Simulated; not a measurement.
# Mode Grüneisen parameters of GaP

GaP (space group F4̄3m, No. 216); a = 5.391 Å. Phonons computed with LDA by density-functional perturbation theory on 4 × 4 × 4 wavevectors.

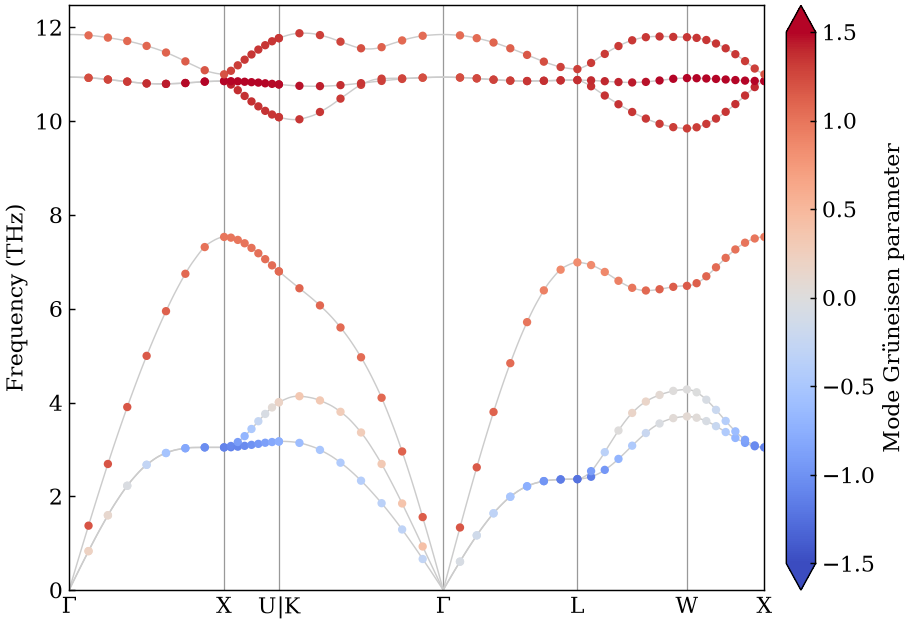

The Grüneisen parameter of a mode, −d ln ω / d ln V, tells how its frequency responds to a change of volume; here it comes from phonons at 98.5 and 101.5 % of the volume. Apart from Γ itself it runs on this path from −1.24 (at L, 2.37 THz) to 1.50 (at X, 10.86 THz). 25 % of the points are negative: these modes stiffen as the crystal expands, and where they dominate, at low temperature, they can make it contract on heating.

Run time: 60 s on 4 threads of Arm Neoverse V2, shared host (DFPT phonons, LDA, GaP, 2 atoms, k-mesh 8×8×8, cutoff 420 eV, q-mesh 4×4×4).
